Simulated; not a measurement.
Al2O3

The calculation's input:

```
crystal:
  lattice:
    - [2.8843249483, 0.0, 0.0]
    - [-1.4421624742, 2.497898678, 0.0]
    - [0.0, 0.0, 9.5234895492]
  atoms:
    - { symbol: Al, position: [0.0, 0.0, 0.85000767] }
    - { symbol: Al, position: [0.0, 0.0, 0.14999233] }
    - { symbol: O, position: [0.3333333333, 0.6666666667, 0.77768308] }
    - { symbol: O, position: [0.6666666667, 0.3333333333, 0.0] }
    - { symbol: O, position: [0.3333333333, 0.6666666667, 0.22231692] }
hamiltonian:
  xc: pbe
  pseudopotentials: { kind: paw }
kpoints:
  mp_grid: { grid: [9, 9, 3] }
scf:
  occupations: { method: fermi_dirac, width: 0.05 }
output:
  forces: true
  stress: true
  eigenvalues: true
  write_density: true
  write_potential: true
  elf: true
  volumetric_format: npy
relax:
  f_tol: 0.01
  max_steps: 40
```

Command:

```sh
dft run input.yaml --threads 2 --pin off --max-ram 5632MiB --backend cpu --events-out ev --progress --plain --runs-dir out
```

Below, planes, directions and counts refer to the conventional cell (a = 2.88 Å, b = 2.88 Å, c = 9.52 Å, α = 90.00°, β = 90.00°, γ = 120.00°).

The fields are those of the relaxed geometry.

Space group P-6m2; a structure from a database of computed crystals, not necessarily the ambient phase.

All numbers below come from an electronic-structure code, Kohn-Sham DFT of a periodic cell, PBE, built-in PAW.

Core electrons are frozen (PAW), and the valence fields are smoothed inside the atomic spheres.

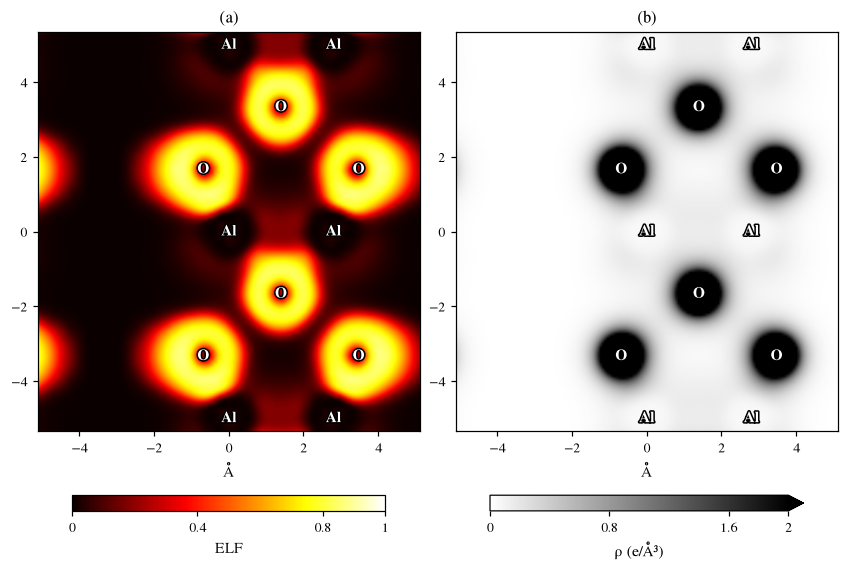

Figure 1. (a) electron localisation function; (b) valence electron density on the (110) plane of the conventional cell.

Describe what can be read from this map.

- The plane passes through Al and O nuclei.
- Al–O (1.80 Å): the density is about 0.74 e/Å³ at the midpoint; the ELF peaks at about 0.85 in the valence shell of O, 0.7 Å from its nucleus, and is about 0.85 at the midpoint.
- The density dies away to nearly zero in the voids.
- The ELF also peaks beside O, away from the bonds: lone-pair regions.

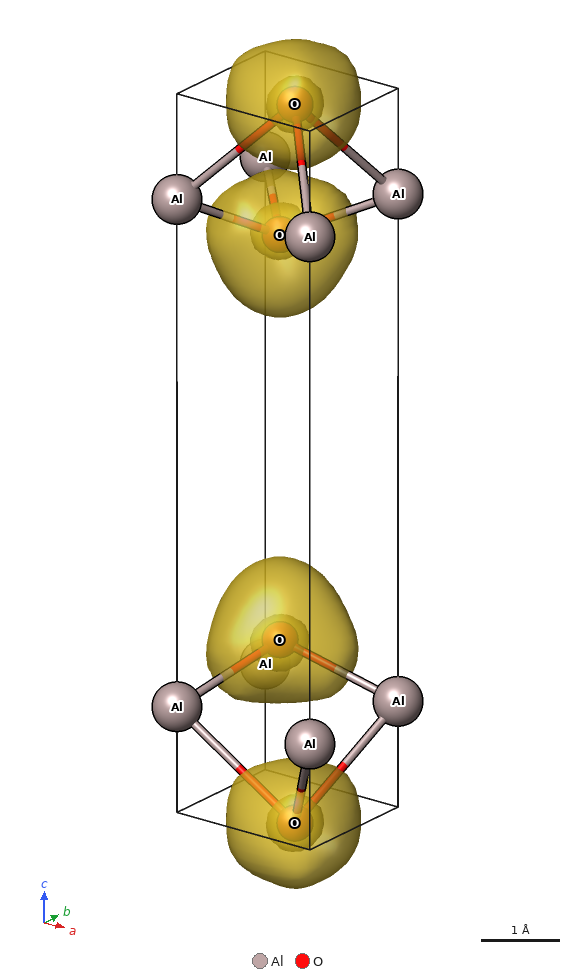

Figure 2. Isosurface of the ELF at 0.7 (yellow), seen slightly off an axis. Only the valence region is drawn (cores and ρ < 0.01 e/Å³ removed). Sticks mark near contacts.

Where are the electrons localised?

The surface consists of two regions on O in which the atom's valence shell and bonds are merged and one region wrapped around O (its valence shell), counted in one cell of 5 atoms. Regions shared between cells count once.

Metal or insulator at this level of theory?

It is gapped, with a Kohn–Sham gap of 4.8 eV on the k-point mesh (the band edges may lie off the mesh, which would make the gap smaller).

Run time: the PBE relaxation behind this (5 atoms in its input) took 2.7 s (wall time) on 2 threads of AMD EPYC 9B45 (Zen 5), with a peak memory of 0.42 GiB. The host was shared, and the program was a development build.
